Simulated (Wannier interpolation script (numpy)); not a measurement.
# The intrinsic spin Hall effect of SbAs

SbAs, trigonal, space group R3m (No. 160), with a = 4.065 Å and c = 11.150 Å. PBE with spin–orbit coupling in the unnamed code, Wannier interpolation from 4 × 4 × 4 to 92 × 92 × 92 k-points, with Fermi occupations at 100 K. In σ^z_xy the upper letter is the direction of the spin, the lower ones those of current and field. The unit, (ħ/e) S/cm, gives half the numbers of ħ/2e. Here x lies along a and z along c.

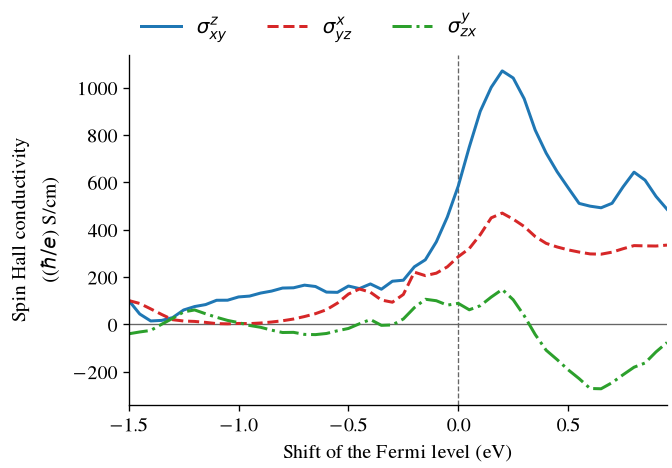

At the Fermi level the component σ^z_xy is 584 (ħ/e) S/cm. It is sensitive to the filling: within 0.1 eV to either side it ranges from 348 to 900 (ħ/e) S/cm. σ^z_xy keeps its sign over the range shown. σ^z_xy lies farthest from zero at +0.20 eV, with 1070 (ħ/e) S/cm. Other potentials or Wannier functions can move such values by a tenth or more. Small kinks in the curve can come from the finite mesh. The other components shown are σ^x_yz = 286 and σ^y_zx = 88 (ħ/e) S/cm at the Fermi level, so the response depends on how spin and current lie to the crystal axes. The shift moves the filling alone; the bands stay those of the pure crystal. The sum holds the intrinsic contribution only, without scattering.

Unless a measurement is named, the values are calculated.

Cost of the run (Wannier interpolation script, sums over meshes up to 92×92×92, PBE, spin-orbit, SbAs, 2 atoms, k-mesh 4×4×4, cutoff 420 eV): 25 s of wall time on 4 threads of Intel Xeon Platinum 8488C (Sapphire Rapids), shared host. The earlier runs whose files it reads are not counted.
